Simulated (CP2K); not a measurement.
**PM3 run of SiH2Cl2 (dichlorosilane (DCS))**

What is the vertical singlet–triplet gap of SiH2Cl2 (dichlorosilane (DCS)) at PM3? 

Program for the calculation: CP2K 2026.2.

9 further runs of the same task are left out: 7 that didn't finish, 2 set aside as unsound or not needed.

**Measured values to compare with.**

From NIST CCCBDB, for the gas: dipole moment 1.13 D.

The results are compared with them further down.

## Step 1: The molecule

SiH2Cl2 has 5 atoms, charge 0, and is taken as a singlet. SMILES: `Cl[SiH2]Cl`. The shape is that of a PBE0-D4/def2-TZVP optimisation.

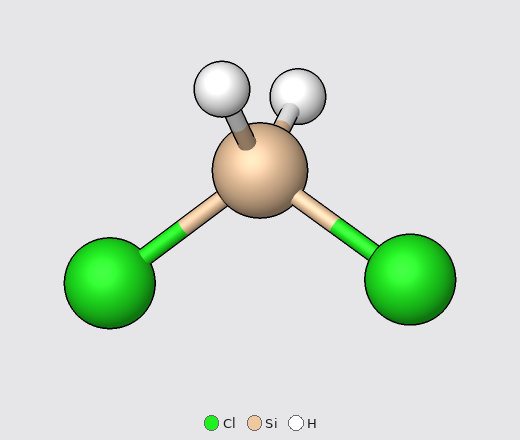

The structure, seen from a chosen angle (chlorine green, silicon light orange, hydrogen white).

## Step 2: The energy at PM3

Contents of molecule.pdb:

```
HETATM    1 Cl   MOL A   1      -1.036  -0.393   1.609  1.00  0.00          CL
HETATM    2 Si   MOL A   1       0.137  -0.072  -0.029  1.00  0.00          SI
HETATM    3 Cl   MOL A   1      -0.799   1.197  -1.324  1.00  0.00          CL
HETATM    4 H    MOL A   1       0.352  -1.362  -0.711  1.00  0.00           H
HETATM    5 H    MOL A   1       1.396   0.557   0.413  1.00  0.00           H
END
```

Contents of run.inp:

```
&FORCE_EVAL
  METHOD Quickstep
  &DFT
    CHARGE 0
    MULTIPLICITY 1
    # Quickstep
    &QS
      METHOD PM3
      EPS_DEFAULT 1.0E-10
      &SE
        &COULOMB
          CUTOFF [angstrom] 50
          RC_RANGE [angstrom] 0
        &END COULOMB
        &EXCHANGE
          CUTOFF [angstrom] 50
          RC_RANGE [angstrom] 0
        &END EXCHANGE
      &END SE
    &END QS
    # cluster boundary conditions
    &POISSON
      PERIODIC NONE
      POISSON_SOLVER ANALYTIC
    &END POISSON
    # self-consistent field
    &SCF
      SCF_GUESS ATOMIC
      EPS_SCF 1.0E-07
      MAX_SCF 80
      ADDED_MOS 8
      &DIAGONALIZATION
        ALGORITHM STANDARD
      &END DIAGONALIZATION
      &MIXING
        METHOD DIRECT_P_MIXING
        ALPHA 0.4
      &END MIXING
    &END SCF
    # extra output
    &PRINT
      &MOMENTS
        PERIODIC F
        REFERENCE COM
        MAX_MOMENT 1
      &END MOMENTS
      &MO ON
        ENERGIES T
        OCCUPATION_NUMBERS T
        NDIGITS 6
        &EACH
          QS_SCF 0
        &END EACH
        ADD_LAST NUMERIC
      &END MO
      &HIRSHFELD OFF
      &END HIRSHFELD
    &END PRINT
  &END DFT
  &SUBSYS
    &CELL
      ABC [angstrom] 18.4 18.6 18.9
      PERIODIC NONE
    &END CELL
    &TOPOLOGY
      COORD_FILE_NAME molecule.pdb
      COORD_FILE_FORMAT PDB
      CONN_FILE_FORMAT OFF
      &CENTER_COORDINATES
      &END CENTER_COORDINATES
    &END TOPOLOGY
  &END SUBSYS
&END FORCE_EVAL

&GLOBAL
  PROJECT_NAME run
  RUN_TYPE ENERGY
  PRINT_LEVEL MEDIUM
&END GLOBAL
```

Started as:

```console
$ OMP_NUM_THREADS=1 cp2k.psmp run.inp > run.out
```

The log of the run:

```text
CP2K| version string:                                       CP2K version 2026.2
 CP2K| Input file name                                                   run.inp

 GLOBAL| Basis set file name                                           BASIS_SET
 GLOBAL| Potential file name                                           POTENTIAL
 GLOBAL| Coordinate file name                                       molecule.pdb
 GLOBAL| Method name                                                        CP2K
 GLOBAL| Project name                                                        run
 GLOBAL| Run type                                                         ENERGY
 GLOBAL| FFT library                                                       FFTW3
 GLOBAL| Diagonalization library                                       ScaLAPACK
 GLOBAL| Global print level                                               MEDIUM
 GLOBAL| Total number of message passing processes                             1
 GLOBAL| Number of threads for this process                                    1
 GLOBAL| CPU model name                                                  UNKNOWN

 CELL| Volume [angstrom^3]:                                          6468.336000
 CELL| Vector a [angstrom]:      18.400     0.000     0.000   |a| =    18.400000
 CELL| Vector b [angstrom]:       0.000    18.600     0.000   |b| =    18.600000
 CELL| Vector c [angstrom]:       0.000     0.000    18.900   |c| =    18.900000
 CELL| Angle (b,c), alpha [degree]:                                    90.000000
 CELL| Angle (a,c), beta  [degree]:                                    90.000000
 CELL| Angle (a,b), gamma [degree]:                                    90.000000
 CELL| Numerically orthorhombic:                                             YES
 CELL| Periodicity                                                          NONE

                                   2008 - 2015

 SEMIEMPIRICAL|                             Coulomb Integral cutoff/taper values
 SEMIEMPIRICAL| Cutoff [a.u.]                                             94.486
 SEMIEMPIRICAL| Taper  [a.u.]                                             94.486
 SEMIEMPIRICAL| Range  [a.u.]                                              0.000

 SEMIEMPIRICAL|                            Exchange Integral cutoff/taper values
 SEMIEMPIRICAL| Cutoff [a.u.]                                             94.486
 SEMIEMPIRICAL| Taper  [a.u.]                                             94.486
 SEMIEMPIRICAL| Range  [a.u.]                                              0.000

 *** WARNING in qs_environment.F:2210 :: More added MOs requested than     ***
 *** available. The full set of unoccupied MOs will be used. Use           ***
 *** 'ADDED_MOS -1' to always use all available MOs and to get rid of this ***
 *** warning.                                                              ***

 ATOMIC KIND INFORMATION

  1. Atomic kind: CL                                    Number of atoms:       2

     Orbital Basis Set                                           Chlorine_STO-6G

       Number of orbital shell sets:                                           2
       Number of orbital shells:                                               2
       Number of primitive Cartesian functions:                               12
       Number of Cartesian basis functions:                                    4
       Number of spherical basis functions:                                    4
       Norm type:                                                              2

     AE Potential information for                                       Chlorine
       Gaussian exponent of the core charge distribution:               2.040608
       Electronic configuration (s p d ...):                       2   5   0   0

  2. Atomic kind: SI                                    Number of atoms:       1

     Orbital Basis Set                                            Silicon_STO-6G

       Number of orbital shell sets:                                           2
       Number of orbital shells:                                               2
       Number of primitive Cartesian functions:                               12
       Number of Cartesian basis functions:                                    4
       Number of spherical basis functions:                                    4
       Norm type:                                                              2

     AE Potential information for                                        Silicon
       Gaussian exponent of the core charge distribution:               1.623245
       Electronic configuration (s p d ...):                       2   2   0   0

  3. Atomic kind: H                                     Number of atoms:       2

     Orbital Basis Set                                           Hydrogen_STO-6G

       Number of orbital shell sets:                                           1
       Number of orbital shells:                                               1
       Number of primitive Cartesian functions:                                6
       Number of Cartesian basis functions:                                    1
       Number of spherical basis functions:                                    1
       Norm type:                                                              2

     AE Potential information for                                       Hydrogen
       Gaussian exponent of the core charge distribution:              12.500000
       Electronic configuration (s p d ...):                       1   0   0   0

 MOLECULE KIND INFORMATION

 All atoms are their own molecule, skipping detailed information

 TOTAL NUMBERS AND MAXIMUM NUMBERS

  Total number of            - Atomic kinds:                                   3
                             - Atoms:                                          5
                             - Shell sets:                                     8
                             - Shells:                                         8
                             - Primitive Cartesian functions:                 48
                             - Cartesian basis functions:                     14
                             - Spherical basis functions:                     14

  Maximum angular momentum of the orbital basis functions:                     1

 MODULE QUICKSTEP: ATOMIC COORDINATES IN ANGSTROM

   Atom Kind Element         X             Y             Z       Z(eff)     Mass
      1    1 CL   17      7.984000      8.989500     10.916500   7.0000  35.4530
      2    2 SI   14      9.157000      9.310500      9.278500   4.0000  28.0855
      3    1 CL   17      8.221000     10.579500      7.983500   7.0000  35.4530
      4    3 H     1      9.372000      8.020500      8.596500   1.0000   1.0079
      5    3 H     1     10.416000      9.939500      9.720500   1.0000   1.0079

 SCF PARAMETERS         Density guess:                                    ATOMIC
                        --------------------------------------------------------
                        max_scf:                                              80
                        max_scf_history:                                       0
                        max_diis:                                              4
                        --------------------------------------------------------
                        eps_scf:                                        1.00E-07
                        eps_scf_history:                                0.00E+00
                        eps_diis:                                       1.00E-01
                        eps_eigval:                                     1.00E-05
                        --------------------------------------------------------
                        level_shift [a.u.]:                             0.000000
                        added MOs                                         4    0
                        --------------------------------------------------------
                        Mixing method:                           DIRECT_P_MIXING
                        --------------------------------------------------------
                        No outer SCF

 PW_GRID| Information for grid number                                          1
 PW_GRID| Cutoff [a.u.]                                                      1.0
 PW_GRID| spherical cutoff:                                                   NO
 PW_GRID|   Bounds   1             -7       7                Points:          15
 PW_GRID|   Bounds   2             -7       7                Points:          15
 PW_GRID|   Bounds   3             -9       8                Points:          18
 PW_GRID| Volume element (a.u.^3)   10.78         Volume (a.u.^3)     43650.4955
 PW_GRID| Grid span                                                    FULLSPACE

 POISSON| Solver                                                        ANALYTIC
 POISSON| Periodicity                                                       NONE

 Extrapolation method: initial_guess

 Number of electrons:                                                         20
 Number of occupied orbitals:                                                 10
 Number of molecular orbitals:                                                14

 Number of orbital functions:                                                 14
 Number of independent orbital functions:                                     14

 SCF WAVEFUNCTION OPTIMIZATION

  Step     Update method      Time    Convergence         Total energy    Change
  ------------------------------------------------------------------------------
     1 P_Mix/Diag. 0.40E+00    0.0     0.68699878       -24.6452334435 -2.46E+01
     2 P_Mix/Diag. 0.40E+00    0.0     0.42152133       -25.5159248469 -8.71E-01
     3 P_Mix/Diag. 0.40E+00    0.0     0.25779190       -26.1203330351 -6.04E-01
     4 P_Mix/Diag. 0.40E+00    0.0     0.15784065       -26.5143948764 -3.94E-01
     5 P_Mix/Diag. 0.40E+00    0.0     0.09824762       -26.7631393326 -2.49E-01
     6 DIIS/Diag.  0.58E-02    0.0     0.10362466       -26.9173935579 -1.54E-01
     7 P_Mix/Diag. 0.40E+00    0.0     0.00273848       -27.1597064612 -2.42E-01
     8 DIIS/Diag.  0.21E-03    0.0     0.00331692       -27.1597104211 -3.96E-06
     9 DIIS/Diag.  0.20E-03    0.0     0.00069147       -27.1597219074 -1.15E-05
    10 DIIS/Diag.  0.31E-03    0.0     0.00074732       -27.1597208228  1.08E-06
    11 DIIS/Diag.  0.24E-03    0.0     0.00507476       -27.1597219864 -1.16E-06
    12 DIIS/Diag.  0.11E-02    0.0     0.00643283       -27.1597031992  1.88E-05
    13 DIIS/Diag.  0.29E-05    0.0     0.00000907       -27.1597228631 -1.97E-05
    14 DIIS/Diag.  0.41E-06    0.0     0.00000141       -27.1597228632 -6.77E-11
    15 DIIS/Diag.  0.85E-07    0.0     0.00000038       -27.1597228632 -3.11E-12
    16 DIIS/Diag.  0.94E-07    0.0     0.00000008       -27.1597228632  5.68E-14

  *** SCF run converged in    16 steps ***

  Core-core repulsion energy [eV]:                            690.97583465380069
  Core Hamiltonian energy [eV]:                             -1103.85509161193022
  Two-electron integral energy [eV]:                         -652.34877461953727
  Electronic energy [eV]:                                   -1430.02947892169891

  Total energy [eV]:                                         -739.05364426789811

  Atomic reference energy [eV]:                               736.05795021085055
  Heat of formation [kcal/mol]:                               -69.08235156566177

 MO| EIGENVALUES AND OCCUPATION NUMBERS
 MO|
 MO|  Index      Eigenvalue [a.u.]        Eigenvalue [eV]             Occupation
 MO|      1              -2.040587             -55.527199               2.000000
 MO|      2              -2.027460             -55.170002               2.000000
 MO|      3              -0.595216             -16.196656               2.000000
 MO|      4              -0.499824             -13.600899               2.000000
 MO|      5              -0.480384             -13.071909               2.000000
 MO|      6              -0.468074             -12.736953               2.000000
 MO|      7              -0.404548             -11.008307               2.000000
 MO|      8              -0.396867             -10.799313               2.000000
 MO|      9              -0.391105             -10.642508               2.000000
 MO|     10              -0.376021             -10.232052               2.000000
 MO|     11              -0.029075              -0.791172               0.000000
 MO|     12               0.006679               0.181749               0.000000
 MO|     13               0.038292               1.041969               0.000000
 MO|     14               0.064622               1.758455               0.000000
 MO| Sum:                                                              20.000000
 MO| E(Fermi):           -0.376021 a.u.        -10.232052 eV
 MO| Band gap:            0.346946 a.u.          9.440880 eV

 POPULATION ANALYSIS

  # Atom   Element   Kind        Atomic population                    Net charge
       1      CL        1                 7.302398                     -0.302398
       3      CL        1                 7.302536                     -0.302536
       2      SI        2                 3.109078                      0.890922
       4      H         3                 1.142984                     -0.142984
       5      H         3                 1.143005                     -0.143005
 # Total charge                          20.000000                     -0.000000

 SE_DIPOLE| Dipole type                                             non-periodic
 SE_DIPOLE| Moment [a.u.]          -0.86713720       0.39054073       0.14063924
 SE_DIPOLE| Moment [Debye]         -2.20404271       0.99265543       0.35746925
 SE_DIPOLE| Derivative [a.u.]       0.00000000       0.00000000       0.00000000

 ENERGY| Total FORCE_EVAL ( QS ) energy [hartree]            -27.159722863188044

 MEMORY| Estimated peak process memory [MiB]                                 138

 -------------------------------------------------------------------------------
 ----                             MULTIGRID INFO                            ----
 -------------------------------------------------------------------------------
 total grid count     :           930              cutoff [a.u.]            1.00

 -------------------------------------------------------------------------------
 -                                                                             -
 -                                T I M I N G                                  -
 -                                                                             -
 -------------------------------------------------------------------------------
 SUBROUTINE                       CALLS  ASD         SELF TIME        TOTAL TIME
                                MAXIMUM       AVERAGE  MAXIMUM  AVERAGE  MAXIMUM
 CP2K                                 1  1.0    0.002    0.002    0.027    0.027
 qs_energies                          1  2.0    0.000    0.000    0.019    0.019
 scf_env_do_scf                       1  3.0    0.000    0.000    0.018    0.018
 scf_env_do_scf_inner_loop           16  4.0    0.001    0.001    0.018    0.018
 qs_scf_new_mos                      16  5.0    0.000    0.000    0.013    0.013
 calculate_dm_sparse                 16  6.0    0.000    0.000    0.008    0.008
 cp_dbcsr_plus_fm_fm_t               16  7.0    0.000    0.000    0.008    0.008
 dbcsr_multiply_generic              16  8.0    0.000    0.000    0.006    0.006
 qs_ks_update_qs_env                 16  5.0    0.000    0.000    0.004    0.004
 rebuild_ks_matrix                   16  6.0    0.000    0.000    0.003    0.003
 build_se_fock_matrix                16  7.0    0.000    0.000    0.003    0.003
 make_m2s                            32  9.0    0.000    0.000    0.003    0.003
 qs_init_subsys                       1  2.0    0.001    0.001    0.003    0.003
 build_fock_matrix_coulomb           16  8.0    0.000    0.000    0.003    0.003
 dbcsr_finalize                     285 10.2    0.001    0.001    0.002    0.002
 -------------------------------------------------------------------------------

 -------------------------------------------------------------------------------
```

Wall time 0.26 s (1 thread of Arm Neoverse V1, shared host).

(Continued in part 2 of 2.)
